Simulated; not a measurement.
# TiSiMo4: one candidate of a structure search, part 2 of 3

Aim: relax a trial structure of TiSiMo4 and see where it ends.

DFT PBE, scalar-relativistic, plane waves, PAW. The steps go on from the part before.

### 3 A loose first relaxation

input.yaml

```yaml
crystal:
  lattice:
    - [0.0, 3.78905316, 3.78905316]
    - [3.78905316, 0.0, 3.78905316]
    - [3.78905316, 3.78905316, 0.0]
  atoms:
    - { symbol: Ti, position: [0.0, 0.0, 0.0] }
    - { symbol: Si, position: [0.25, 0.25, 0.25] }
    - { symbol: Mo, position: [0.62517806, 0.12446583, 0.62517806] }
    - { symbol: Mo, position: [0.12446583, 0.62517806, 0.62517806] }
    - { symbol: Mo, position: [0.62517806, 0.62517806, 0.62517806] }
    - { symbol: Mo, position: [0.62517806, 0.62517806, 0.12446583] }
basis:
  ecutwfc: 420
kpoints:
  mp_grid: { grid: [4, 4, 4] }
hamiltonian:
  xc: pbe
scf:
  occupations: { method: gaussian, width: 0.1 }
  lower_state_search: "off"
output:
  forces: true
  stress: true
  eigenvalues: true
relax:
  adjacent_minimum: "off"
  f_tol: 0.04
  max_steps: 70
  cell: { stress_tol: 0.4 }
```

On the command line:

```bash
$ dft run input.yaml --threads 1 --pin off --max-ram 2560MiB --backend cpu --events-out ev --progress --plain --runs-dir out
```

The log of the run:

```text
Warning: RAYON_NUM_THREADS=1 ignored (pool sized by the plan → 1); use --threads N
Engine: dft, aarch64-unknown-linux-gnu
Pseudopotentials: kind: paw
Pseudopotential: Ti, paw, valence charge 12, recommended cutoff 420 eV (normal), Ti.paw
Pseudopotential: Si, paw, valence charge 4, recommended cutoff 420 eV (normal), Si.paw
Pseudopotential: Mo, paw, valence charge 14, recommended cutoff 420 eV (normal), Mo.paw
Functional definition: PBE
  parameter kappa = 0.804
  parameter beta = 0.06672455060314922
  exchange = pbe_x(kappa = kappa, mu = beta*pi^2/3)
  correlation = pbe_c(beta = beta)
Crystal: 6 atoms, lattice volume = 108.798 Å³
Basis set: ecut = 420 eV, 2109 PW (Γ), exchange–correlation on 72×72×72 points (8 copies of the dense FFT grid, shifted against one another)
Bands: 44, of which v1, the nominal top of the filled ones, is band 36 counted from 1 (35 counted from 0)
Symmetry: 24 space group operations
Space group: F-43m (ITA 216), of the structure as read, at distance tolerance 4.8e-5 Å
k-points: 8 of 64 (time reversal used)
Non-local potential: Ti, projectors of the file, l = 0: 3, l = 1: 2, l = 2: 3, l = 3: 1
Non-local potential: Si, projectors of the file, l = 0: 2, l = 1: 2, l = 2: 2
Non-local potential: Mo, projectors of the file, l = 0: 3, l = 1: 2, l = 2: 2, l = 3: 1
PAW form: soft (Blöchl's): semilocal exchange-correlation on the pseudo side does not see the compensation charge
PAW one-centre angular grid: Ti, 590 points (default); XC on 64 Gauss nodes
PAW one-centre angular grid: Si, 110 points (default); XC on 64 Gauss nodes
PAW one-centre angular grid: Mo, 590 points (default); XC on 64 Gauss nodes
Initial density: superposition of atomic densities (neutral atoms: chi_scale 0, normalization atom), corrected by the library's trained network
Initial wavefunctions: pseudopotential atomic-orbital guess
Functional: x = pbe(κ = 0.804, μ = 0.2195149727645171), c = pbe(β = 0.06672455060314922)
SCF iter   1: F=—  HF=-22957.792942 eV  |F-HF|=—  |Δ(HF+E_count)|=         —  Δρ=7.87e-3  dr2=1.27e-1  ethr=1.77e-3  ⟨swp⟩=5.8  Hψ=1195  notcnv=0
preconditioner: auto → Resta (q_TF=auto, 2.547 Å⁻¹)  ε∞=26.8  [insulator: Δε(μ)=0.173 eV  Ē_g=3.961 eV  σ=0.100 eV  W_gap=0.66  n_scr=26 (ndim 8)  ℏωp=20.1 eV  f_vac=0.000  D(μ)=3.51/eV (n_scr^D=26)  ε∞_Penn≈26.8]
SCF iter   2: F=—  HF=-22957.773376 eV  |F-HF|=—  |Δ(HF+E_count)|=   1.96e-2  Δρ=4.14e-3  dr2=3.64e-2  ethr=1.77e-4  ⟨swp⟩=1.0  Hψ=416  notcnv=0
SCF iter   3: F=—  HF=-22957.764336 eV  |F-HF|=—  |Δ(HF+E_count)|=   9.04e-3  Δρ=6.48e-4  dr2=4.19e-4  ethr=5.05e-5  ⟨swp⟩=2.0  Hψ=461  notcnv=0
SCF iter   4: F=—  HF=-22957.764310 eV  |F-HF|=—  |Δ(HF+E_count)|=   2.54e-5  Δρ=1.21e-4  dr2=1.51e-5  ethr=5.82e-7  ⟨swp⟩=2.0  Hψ=591  notcnv=0
SCF iter   5: F=—  HF=-22957.764307 eV  |F-HF|=—  |Δ(HF+E_count)|=   3.39e-6  Δρ=2.59e-5  dr2=7.80e-7  ethr=2.09e-8  ⟨swp⟩=2.0  Hψ=462  notcnv=0
SCF iter   6: F=-22957.764307 eV  HF=-22957.764307 eV  |F-HF|=3.00e-8  |Δ(HF+E_count)|=   8.40e-8  Δρ=6.79e-6  dr2=5.01e-8  ethr=1.39e-10  ⟨swp⟩=8.8  Hψ=1385  notcnv=0
SCF 1 converged in 6 iterations: F = -22957.764307 eV  dr2 = 5.01e-8
relax step   1: F+E_penalty+E_count = -22957.76430667 eV  Δ(F+E_penalty+E_count) = +0.000e0 eV  max|allowed force component| = 1.422e-1 eV/Å  Δτ_max = 0.0000 Å  P = -15.148 GPa  Ω = 108.798 Å³  (6 SCF iters, dr2 threshold 1.00e-7 eV, accepted)
Crystal: 6 atoms, lattice volume = 93.650 Å³
Basis set: ecut = 420 eV, 1837 PW (Γ), exchange–correlation on 72×72×72 points (8 copies of the dense FFT grid, shifted against one another)
Initial density: handed on by an earlier stage of this run
Initial wavefunctions: those handed on with the density
iter 1 solved again at ethr=1.03e-3 eV; its pass at ethr=3.10e-3 eV (dr2=7.45e-1 eV) is discarded
SCF iter   1: F=—  HF=-22958.208462 eV  |F-HF|=—  |Δ(HF+E_count)|=         —  Δρ=1.88e-2  dr2=7.44e-1  ethr=1.03e-3  ⟨swp⟩=1.5  Hψ=1914  notcnv=0
preconditioner: auto → Resta (q_TF=auto, 2.611 Å⁻¹)  ε∞=23.4  [insulator: Δε(μ)=0.291 eV  Ē_g=4.584 eV  σ=0.100 eV  W_gap=0.66  n_scr=26 (ndim 8)  ℏωp=21.7 eV  f_vac=0.000  D(μ)=2.67/eV (n_scr^D=14)  ε∞_Penn≈23.4]
SCF iter   2: F=—  HF=-22958.168324 eV  |F-HF|=—  |Δ(HF+E_count)|=   4.01e-2  Δρ=9.21e-3  dr2=1.82e-1  ethr=1.03e-3  ⟨swp⟩=2.2  Hψ=405  notcnv=0
SCF iter   3: F=—  HF=-22958.153223 eV  |F-HF|=—  |Δ(HF+E_count)|=   1.51e-2  Δρ=1.39e-3  dr2=4.26e-3  ethr=2.52e-4  ⟨swp⟩=2.0  Hψ=380  notcnv=0
SCF iter   4: F=—  HF=-22958.152800 eV  |F-HF|=—  |Δ(HF+E_count)|=   4.23e-4  Δρ=1.86e-4  dr2=2.11e-5  ethr=5.92e-6  ⟨swp⟩=2.0  Hψ=412  notcnv=0
SCF iter   5: F=—  HF=-22958.152806 eV  |F-HF|=—  |Δ(HF+E_count)|=   6.32e-6  Δρ=3.44e-5  dr2=9.34e-7  ethr=2.93e-8  ⟨swp⟩=2.0  Hψ=490  notcnv=0
SCF iter   6: F=-22958.152806 eV  HF=-22958.152806 eV  |F-HF|=3.85e-8  |Δ(HF+E_count)|=   2.41e-8  Δρ=9.79e-6  dr2=1.09e-7  ethr=8.33e-10  ⟨swp⟩=6.9  Hψ=1349  notcnv=0
SCF 2 converged in 6 iterations: F = -22958.152806 eV  dr2 = 1.09e-7
relax step   2: F+E_penalty+E_count = -22958.15280629 eV  Δ(F+E_penalty+E_count) = -3.885e-1 eV  max|allowed force component| = 1.566e-1 eV/Å  Δτ_max = 0.0118 Å  P = +10.721 GPa  Ω = 93.650 Å³  energy of the carried Pulay correction = +3.144e-3 eV  (6 SCF iters, dr2 threshold 6.00e-7 eV, accepted)
Crystal: 6 atoms, lattice volume = 99.390 Å³
Basis set: ecut = 420 eV, 1917 PW (Γ), exchange–correlation on 72×72×72 points (8 copies of the dense FFT grid, shifted against one another)
iter 1 solved again at ethr=1.63e-4 eV; its pass at ethr=3.10e-3 eV (dr2=1.17e-1 eV) is discarded
SCF iter   1: F=—  HF=-22958.310314 eV  |F-HF|=—  |Δ(HF+E_count)|=         —  Δρ=7.18e-3  dr2=1.17e-1  ethr=1.63e-4  ⟨swp⟩=1.1  Hψ=1779  notcnv=0
preconditioner: auto → Resta (q_TF=auto, 2.586 Å⁻¹)  ε∞=24.1  [insulator: Δε(μ)=0.216 eV  Ē_g=4.383 eV  σ=0.100 eV  W_gap=0.83  n_scr=26 (ndim 8)  ℏωp=21.1 eV  f_vac=0.000  D(μ)=3.35/eV (n_scr^D=26)  ε∞_Penn≈24.1]
SCF iter   2: F=—  HF=-22958.302975 eV  |F-HF|=—  |Δ(HF+E_count)|=   7.34e-3  Δρ=3.10e-3  dr2=2.18e-2  ethr=1.63e-4  ⟨swp⟩=1.8  Hψ=375  notcnv=0
SCF iter   3: F=—  HF=-22958.301282 eV  |F-HF|=—  |Δ(HF+E_count)|=   1.69e-3  Δρ=4.72e-4  dr2=2.13e-4  ethr=3.03e-5  ⟨swp⟩=2.0  Hψ=378  notcnv=0
SCF iter   4: F=—  HF=-22958.301288 eV  |F-HF|=—  |Δ(HF+E_count)|=   5.88e-6  Δρ=8.10e-5  dr2=5.43e-6  ethr=2.97e-7  ⟨swp⟩=2.0  Hψ=476  notcnv=0
iter 5 did not close the SCF: its close was put off for the readings that it lacked (scf_convergence_deferred on its scf_iter line)
SCF iter   5: F=-22958.301287 eV  HF=-22958.301288 eV  |F-HF|=2.91e-7  |Δ(HF+E_count)|=   7.10e-8  Δρ=1.83e-5  dr2=4.48e-7  ethr=7.54e-9  ⟨swp⟩=2.0  Hψ=609  notcnv=0
SCF iter   6: F=-22958.301288 eV  HF=-22958.301288 eV  |F-HF|=7.60e-10  |Δ(HF+E_count)|=   1.39e-9  Δρ=3.81e-6  dr2=1.27e-8  ethr=6.22e-10  ⟨swp⟩=3.2  Hψ=1226  notcnv=0
SCF 3 converged in 6 iterations: F = -22958.301288 eV  dr2 = 1.27e-8
relax step   3: F+E_penalty+E_count = -22958.30128760 eV  Δ(F+E_penalty+E_count) = -1.485e-1 eV  max|allowed force component| = 2.817e-2 eV/Å  Δτ_max = 0.0056 Å  P = -1.795 GPa  Ω = 99.390 Å³  energy of the carried Pulay correction = +1.899e-3 eV  (6 SCF iters, dr2 threshold 6.00e-7 eV, accepted)
Crystal: 6 atoms, lattice volume = 98.524 Å³
iter 1 solved again at ethr=3.81e-6 eV; its pass at ethr=3.10e-3 eV (dr2=2.74e-3 eV) is discarded
SCF iter   1: F=—  HF=-22958.307093 eV  |F-HF|=—  |Δ(HF+E_count)|=         —  Δρ=1.07e-3  dr2=2.53e-3  ethr=3.81e-6  ⟨swp⟩=2.4  Hψ=1569  notcnv=0
preconditioner: auto → Resta (q_TF=auto, 2.589 Å⁻¹)  ε∞=24.1  [insulator: Δε(μ)=0.260 eV  Ē_g=4.399 eV  σ=0.100 eV  W_gap=0.84  n_scr=26 (ndim 8)  ℏωp=21.2 eV  f_vac=0.000  D(μ)=2.94/eV (n_scr^D=14)  ε∞_Penn≈24.1]
SCF iter   2: F=—  HF=-22958.306939 eV  |F-HF|=—  |Δ(HF+E_count)|=   1.54e-4  Δρ=4.65e-4  dr2=4.82e-4  ethr=3.51e-6  ⟨swp⟩=1.6  Hψ=361  notcnv=0
SCF iter   3: F=—  HF=-22958.306903 eV  |F-HF|=—  |Δ(HF+E_count)|=   3.57e-5  Δρ=7.05e-5  dr2=7.24e-6  ethr=6.70e-7  ⟨swp⟩=2.0  Hψ=378  notcnv=0
iter 4 did not close the SCF: its close was put off for the readings that it lacked (scf_convergence_deferred on its scf_iter line)
SCF iter   4: F=-22958.306903 eV  HF=-22958.306903 eV  |F-HF|=9.80e-8  |Δ(HF+E_count)|=   6.75e-7  Δρ=1.49e-5  dr2=1.83e-7  ethr=1.01e-8  ⟨swp⟩=2.0  Hψ=435  notcnv=0
iter 5 did not close the SCF: its close was put off for the readings that it lacked (scf_convergence_deferred on its scf_iter line)
SCF iter   5: F=-22958.306903 eV  HF=-22958.306903 eV  |F-HF|=2.96e-9  |Δ(HF+E_count)|=   1.27e-8  Δρ=2.49e-6  dr2=6.34e-9  ethr=2.54e-10  ⟨swp⟩=2.0  Hψ=610  notcnv=0
SCF iter   6: F=-22958.306903 eV  HF=-22958.306903 eV  |F-HF|=3.06e-10  |Δ(HF+E_count)|=  4.37e-11  Δρ=6.88e-7  dr2=6.47e-10  ethr=8.80e-12  ⟨swp⟩=1.2  Hψ=938  notcnv=0
SCF 4 converged in 6 iterations: F = -22958.306903 eV  dr2 = 6.47e-10
relax step   4: F+E_penalty+E_count = -22958.30690280 eV  Δ(F+E_penalty+E_count) = -5.615e-3 eV  max|allowed force component| = 5.053e-3 eV/Å  Δτ_max = 0.0009 Å  P = -0.165 GPa  Ω = 98.524 Å³  energy of the carried Pulay correction = +2.082e-3 eV  (6 SCF iters, dr2 threshold 6.00e-7 eV, accepted)
Initial wavefunctions: pseudopotential atomic-orbital guess (no wavefunctions were taken with the density)
iter 1 solved again at ethr=1.78e-7 eV; its pass at ethr=3.10e-3 eV (dr2=1.28e-4 eV) is discarded
SCF iter   1: F=—  HF=-22958.304529 eV  |F-HF|=—  |Δ(HF+E_count)|=         —  Δρ=1.96e-4  dr2=5.23e-6  ethr=1.78e-7  ⟨swp⟩=3.1  Hψ=2080  notcnv=0
preconditioner: auto → Resta (q_TF=auto, 2.589 Å⁻¹)  ε∞=24.1  [insulator: Δε(μ)=0.254 eV  Ē_g=4.402 eV  σ=0.100 eV  W_gap=0.84  n_scr=26 (ndim 8)  ℏωp=21.2 eV  f_vac=0.000  D(μ)=2.96/eV (n_scr^D=14)  ε∞_Penn≈24.1]
SCF iter   2: F=—  HF=-22958.304533 eV  |F-HF|=—  |Δ(HF+E_count)|=   4.29e-6  Δρ=1.03e-4  dr2=1.37e-6  ethr=7.26e-9  ⟨swp⟩=2.0  Hψ=614  notcnv=0
SCF iter   3: F=—  HF=-22958.304534 eV  |F-HF|=—  |Δ(HF+E_count)|=   1.06e-6  Δρ=5.75e-6  dr2=8.50e-9  ethr=1.90e-9  ⟨swp⟩=2.2  Hψ=629  notcnv=0
iter 4 did not close the SCF: its close was put off for the readings that it lacked (scf_convergence_deferred on its scf_iter line)
SCF iter   4: F=-22958.304534 eV  HF=-22958.304534 eV  |F-HF|=2.18e-10  |Δ(HF+E_count)|=   8.49e-9  Δρ=1.30e-6  dr2=6.84e-10  ethr=1.18e-11  ⟨swp⟩=2.9  Hψ=655  notcnv=0
iter 5 did not close the SCF: its close was put off for the readings that it lacked (scf_convergence_deferred on its scf_iter line)
SCF iter   5: F=-22958.304534 eV  HF=-22958.304534 eV  |F-HF|=1.46e-11  |Δ(HF+E_count)|=  2.62e-10  Δρ=2.75e-7  dr2=5.34e-11  ethr=1.00e-12  ⟨swp⟩=1.0  Hψ=352  notcnv=0
SCF iter   6: F=-22958.304534 eV  HF=-22958.304534 eV  |F-HF|=0.00e0  |Δ(HF+E_count)|=    0.00e0  Δρ=3.48e-8  dr2=1.06e-12  ethr=1.00e-12  ⟨swp⟩=1.0  Hψ=736  notcnv=0
SCF 5 converged in 6 iterations: F = -22958.304534 eV  dr2 = 1.06e-12
relax step   5: F+E_penalty+E_count = -22958.30453416 eV  Δ(F+E_penalty+E_count) = +2.369e-3 eV  max|allowed force component| = 5.033e-3 eV/Å  Δτ_max = 0.0000 Å  P = -0.156 GPa  Ω = 98.524 Å³  stress off target by 1.56e-1 GPa  SCF on the basis re-selected at this cell (its energy is not comparable with the rows above)  (6 SCF iters)
basis re-selected at this cell: Δ(F+E_penalty+E_count) = +2.369e-3 eV, ΔP = +0.009 GPa vs the last step (what re-selecting the basis moved, of the pressure what is left beyond the Pulay correction that the steps carried, after the strain that the cell walked since its last selection, with what the two solves' SCF thresholds leave and, on support functions, any second-order correction that the steps lacked; it is no measure of the basis error at this ecutwfc). This SCF's stress stands 1.56e-1 GPa from its target on what of the cell is left free (relax.cell.stress_tol is 4.00e-1 GPa) and its largest allowed force component is 5.03e-3 eV/Å (relax.f_tol is 4.00e-2 eV/Å): within both
SCF converged after 6 iterations
Free energy (F): -22958.304534 eV
Harris-Foulkes:  -22958.304534 eV  (|F-HF|=0.00e0)
Internal energy: -22958.289728 eV  (E = F + TS)
E sigma→0 (E₀):  -22958.297131 eV
Entropy (-TS):   -0.014806 eV (-2.468 meV/atom)
Fermi energy:    17.094494 eV
--- Per-component energies (eV) ---
  E_band       = -499.179958
  E_kinetic    = 2082.741306
  E_local      = -5157.632986  (includes V_loc(G=0)·N_el)
  E_nonlocal   = 607.154857
  E_hartree    = 1902.710563
  E_xc         = -886.978855
  E_vxc        = -1085.449985  (∫ρ·V_xc dr)
  E_paw        = -14366.882355  (= ΣΔE_a)
  E_vpaw       = -751.414575  (= ΣTr[D̂ρ^β])
  E_aug_tail   = 0.000308  (compensation charges beyond the density's cutoff)
  E_ewald      = -7139.402565
  E_smearing   = -0.014806  (= −TS)
  E_closure    = -0.000000  (closes the sum)
  Σ components = -22958.304534   (vs F -22958.304534, Δ=0.00e0)
--- Forces (eV/Å), atoms counted from 1 ---
  atom   1  Ti    -0.00000000     0.00000000     0.00000000
  atom   2  Si     0.00000000    -0.00000000    -0.00000000
  atom   3  Mo     0.00503335    -0.00503335     0.00503335
  atom   4  Mo    -0.00503335     0.00503335     0.00503335
  atom   5  Mo    -0.00503335    -0.00503335    -0.00503335
  atom   6  Mo     0.00503335     0.00503335    -0.00503335
  max |Σ_I F_I| component: 1.15e-16 eV/Å
--- Stress (GPa, compression-positive) ---
       -0.156175       0.000000       0.000000
        0.000000      -0.156175       0.000000
        0.000000      -0.000000      -0.156175
  P = ⅓ Tr σ = -0.1562 GPa (-1.562 kbar)
--- Band table (eV; the first three rows and the last of 8) ---
  k-point 0: bands = ["-43.9237", "-43.5196", "-43.5196", "-43.5196", "-39.7725", "-19.3837", "-18.3809", "-18.3809", "-18.3809", "-18.0563", "-18.0563", "-17.2399", "-17.2399", "-17.2399", "-16.9666", "-16.9666", "-16.9666", "-16.0068", "-16.0068", "-16.0068", "7.9091", "10.7419", "12.4194", "12.4194", "12.4194", "13.0799", "13.0799", "13.0799", "14.1757", "14.1757", "16.2052", "16.8331", "16.8331", "16.8331", "17.2869", "17.2869", "18.6538", "18.6538", "18.6538", "18.9453", "18.9453", "18.9453", "19.3659", "19.3659"]
  k-point 1: bands = ["-43.8827", "-43.5634", "-43.5197", "-43.5197", "-39.7726", "-19.1963", "-18.3085", "-18.2998", "-18.2998", "-17.9981", "-17.9981", "-17.3698", "-17.3698", "-17.2728", "-17.2397", "-16.9958", "-16.9958", "-16.0125", "-16.0052", "-16.0052", "8.2978", "11.2794", "12.0474", "12.8220", "12.8220", "13.1599", "13.4785", "13.4785", "14.5214", "14.5214", "15.7897", "16.1352", "16.1352", "16.8866", "16.8866", "17.2150", "18.4038", "18.4038", "18.4604", "18.8372", "18.8857", "18.8857", "19.0771", "19.6438"]
  k-point 2: bands = ["-43.8252", "-43.6236", "-43.5198", "-43.5198", "-39.7728", "-18.9883", "-18.2384", "-18.2384", "-17.9506", "-17.8853", "-17.7583", "-17.7583", "-17.6754", "-17.6754", "-17.2395", "-17.0112", "-17.0112", "-16.0174", "-16.0036", "-16.0036", "8.7563", "11.5660", "12.0878", "13.3295", "13.3858", "13.3858", "13.9283", "13.9283", "15.0025", "15.0025", "15.5758", "15.7680", "15.7680", "16.0799", "16.0799", "16.1900", "18.0160", "18.2967", "18.2967", "18.7341", "18.7729", "18.7729", "19.1971", "19.1971"]
  k-point 7: bands = ["-43.7325", "-43.7177", "-43.5202", "-43.5201", "-39.7730", "-18.5417", "-18.5064", "-18.0974", "-18.0797", "-17.7989", "-17.7787", "-17.7725", "-17.7530", "-17.4180", "-17.4175", "-17.1636", "-17.1633", "-16.0127", "-16.0058", "-16.0044", "8.9634", "12.6854", "12.9806", "13.0369", "13.6598", "13.8580", "13.8936", "14.3037", "14.3983", "14.6509", "15.0028", "15.1697", "15.6212", "15.9290", "16.0382", "16.7577", "16.8861", "17.3056", "17.4042", "17.4321", "18.9247", "19.3832", "19.4423", "19.5856"]
--- Relaxed structure (4 steps of the walk, 4 accepted, 1 SCFs on fresh bases) ---
  F+E_penalty+E_count = -22958.30453416 eV   max|allowed force component| = 5.033e-3 eV/Å   (the final SCF, on the basis selected at the relaxed cell)
  cell:  # Å, volume = 98.5240 Å³
    - [-8.356410133948766e-33, 3.6658165009744343, 3.6658165009744343]
    - [3.6658165009744343, -1.3910365649804958e-32, 3.6658165009744343]
    - [3.6658165009744343, 3.6658165009744343, -1.3706550768489135e-32]
  atoms:
    - { symbol: Ti, position: [1.4783934106927004e-19, 4.769011002235817e-21, -1.239942860580989e-19] }
    - { symbol: Si, position: [0.24999999999999997, 0.24999999999999997, 0.24999999999999997] }
    - { symbol: Mo, position: [0.6246354925019674, 0.1260935224940981, 0.6246354925019673] }
    - { symbol: Mo, position: [0.1260935224940981, 0.6246354925019674, 0.6246354925019673] }
    - { symbol: Mo, position: [0.6246354925019674, 0.6246354925019674, 0.6246354925019674] }
    - { symbol: Mo, position: [0.6246354925019674, 0.6246354925019674, 0.1260935224940981] }
```

Wall time 17 s (1 thread of Arm Neoverse V2, shared host); peak memory 0.36 GiB.

Relaxation path:

| step | energy from step 1 (eV/cell) | largest force component (eV/Å) | pressure (GPa) | volume (Å³) |
| --- | --- | --- | --- | --- |
| 1 | 0.0000 | 0.1422 | -15.15 | 108.80 |
| 2 | -0.3885 | 0.1566 | 10.72 | 93.65 |
| 3 | -0.5370 | 0.0282 | -1.79 | 99.39 |
| 4 | -0.5426 | 0.0051 | -0.17 | 98.52 |
| 5 | -0.5402 | 0.0050 | -0.16 | 98.52 |

Step 1 is the start. Step 5 repeats the geometry before it on a plane-wave basis chosen anew for that cell, so its energy need not be comparable with the rows above.

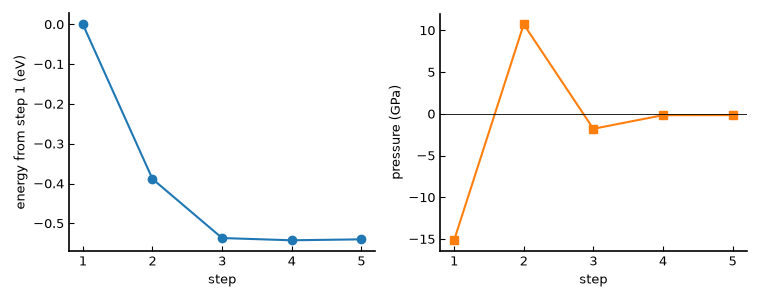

Energy and pressure along the relaxation.

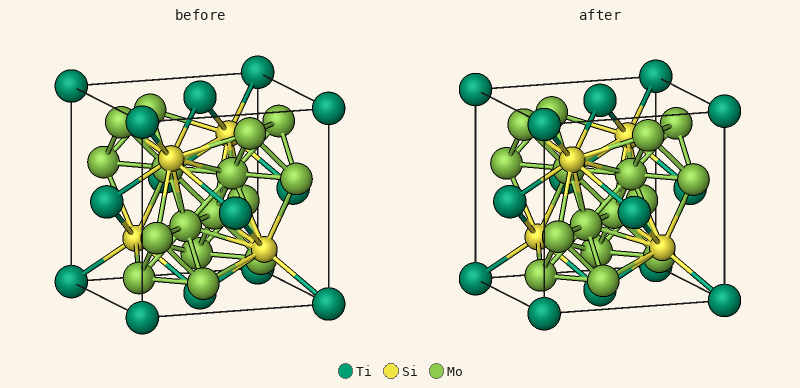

The structure before (left) and after (right) the relaxation, drawn at the same scale.

Lengths and angles in the start's conventional setting:

|  | before | after | change |
| --- | --- | --- | --- |
| a (Å) | 7.578 | 7.332 | -3.3 % |
| b (Å) | 7.578 | 7.332 | -3.3 % |
| c (Å) | 7.578 | 7.332 | -3.3 % |
| volume (Å³/atom) | 18.13 | 16.42 | -9.4 % |
| shortest distance (Å) | 2.675 | 2.585 | -3.4 % |
| space group (0.01 Å) | F-43m | F-43m | same |

The run keeps the 24 symmetry operations of the start, so it could not have lowered the symmetry.

### 4 Spin check on a coarse mesh

input.yaml

```yaml
crystal:
  lattice:
    - [0.0, 3.665816501, 3.665816501]
    - [3.665816501, 0.0, 3.665816501]
    - [3.665816501, 3.665816501, 0.0]
  atoms:
    - { symbol: Ti, position: [0.0, 0.0, 0.0], spin: 1.0 }
    - { symbol: Si, position: [0.75, 0.75, 0.75] }
    - { symbol: Mo, position: [0.8739064775, 0.3753645075, 0.3753645075], spin: 1.0 }
    - { symbol: Mo, position: [0.3753645075, 0.3753645075, 0.8739064775], spin: 1.0 }
    - { symbol: Mo, position: [0.3753645075, 0.8739064775, 0.3753645075], spin: 1.0 }
    - { symbol: Mo, position: [0.3753645075, 0.3753645075, 0.3753645075], spin: 1.0 }
basis:
  ecutwfc: 420
kpoints:
  mp_grid: { grid: [4, 4, 4] }
hamiltonian:
  xc: pbe
scf:
  occupations: { method: gaussian, width: 0.1 }
  lower_state_search: "off"
output:
  forces: true
  stress: true
  eigenvalues: true
  populations: true
magnetization:
  spin_polarized: true
```

On the command line:

```bash
$ dft run input.yaml --threads 1 --pin off --max-ram 2560MiB --backend cpu --events-out ev --progress --plain --runs-dir out
```

The log of the run (excerpt; [...] marks lines left out):

```text
[...]
SCF converged after 15 iterations
Magnetization: 0.0000 μB (36.0000 up, 36.0000 down)
Absolute magnetization: 0.0000 μB (∫|ρ↑−ρ↓|, with the PAW one-centre terms)
Spin contamination: 0.0000 ħ² per cell (⟨S²⟩ above its minimum at these occupations)
[...]
        0.000000      -0.000000      -0.156178
  P = ⅓ Tr σ = -0.1562 GPa (-1.562 kbar)
--- Band table (eV; the first three rows and the last of 16) ---
[...]
--- Löwdin populations: 6 sites ---
  site symbol       q [e]    m [muB]
     0     Ti     11.4089    -0.0000
     1     Si      4.1513     0.0000
     2     Mo     14.0006     0.0000
     3     Mo     14.0006     0.0000
     4     Mo     14.0006     0.0000
     5     Mo     14.0006     0.0000
  spilling = 0.006078 (of n_electrons = 72.000000)
```

Run time: 13 s. Hardware: 1 thread of Arm Neoverse V2, shared host; peak memory 0.37 GiB.

Per atom:

```csv
atom,Löwdin electrons
Ti1,11.41
Si2,4.15
Mo3,14.00
Mo4,14.00
Mo5,14.00
Mo6,14.00
```

The Löwdin counts miss 0.44 of the 72 electrons, which the atomic orbitals do not span, so they are no charges.

The same cell is solved with trial moments on Mo and Ti. The largest site moment that stays is 0.00 μB and the cell's total 0.00 μB. The workflow keeps spin only above 0.25 μB on a site, so the next run goes without spin.

(Continued in part 3 of 3.)
